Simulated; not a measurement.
# Electron bands of GaSe

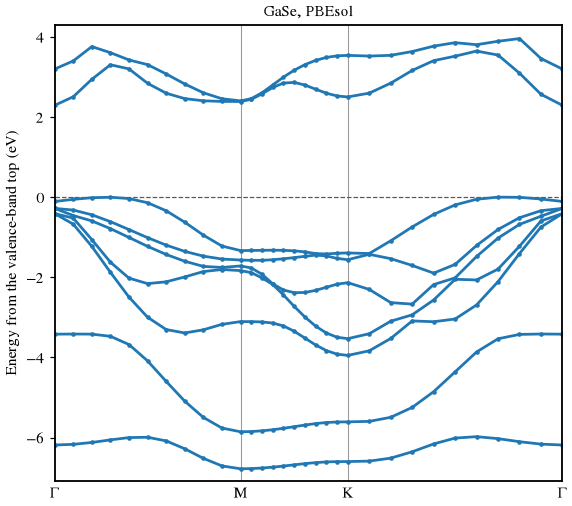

A single layer of GaSe with a hexagonal cell, 4.8 Å from its lowest to its highest nuclei, a = 3.710 Å in the plane. These bands were computed with PBEsol (a plane-wave cutoff of 420 eV and 6 × 6 × 1 k-points). Dots are the computed points. Zero is the top of the valence band.

On the lines shown, the highest filled state is between Γ and K (about 30 % of the way from Γ), the lowest empty one at Γ. That makes an indirect gap of 2.29 eV. Vertical transitions start at 2.40 eV, at Γ. Another maximum, between Γ and M (about 30 % of the way from Γ), lies only 3 meV lower. The uppermost set of filled bands, seven in number, spans 6.8 eV on these lines. Gaps from PBEsol tend to fall short of measured ones, often by a third or more. The run leaves out spin–orbit coupling, which splits some of these bands by up to a few tenths of an eV.

| point | highest filled (eV) | lowest empty (eV) | difference (eV) |
| --- | --- | --- | --- |
| Γ | −0.11 | 2.29 | 2.40 |
| M | −1.33 | 2.39 | 3.72 |
| K | −1.39 | 2.50 | 3.89 |

Cost of the run (SCF and bands, PBEsol, GaSe, 4 atoms, k-mesh 6×6×1, cutoff 420 eV): 10 s of wall time on 1 × NVIDIA H100 80GB HBM3 (shared by up to 6 runs) with 3 threads of AMD EPYC 7R13 (Zen 3), shared host.
